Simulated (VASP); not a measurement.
# How the atoms of TaP vibrate

TaP in the tetragonal space group I4₁md. The arrows show how the atoms move in one of the vibrations at the zone centre; half a period later all arrows turn round. Modes computed with PBEsol in VASP (10 × 10 × 10 k-points), at the computed lattice constants.

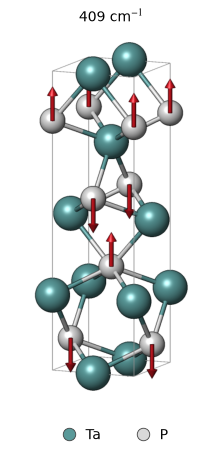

The mode at 409 cm⁻¹: only P atoms move.

Measured cost: 6.5 min on 8 MPI ranks of Intel Xeon Platinum 8375C at 2.90GHz (Ice Lake), shared host (VASP, DFPT phonons, PBEsol, TaP, 4 atoms, k-mesh 10×10×10, cutoff 450 eV).
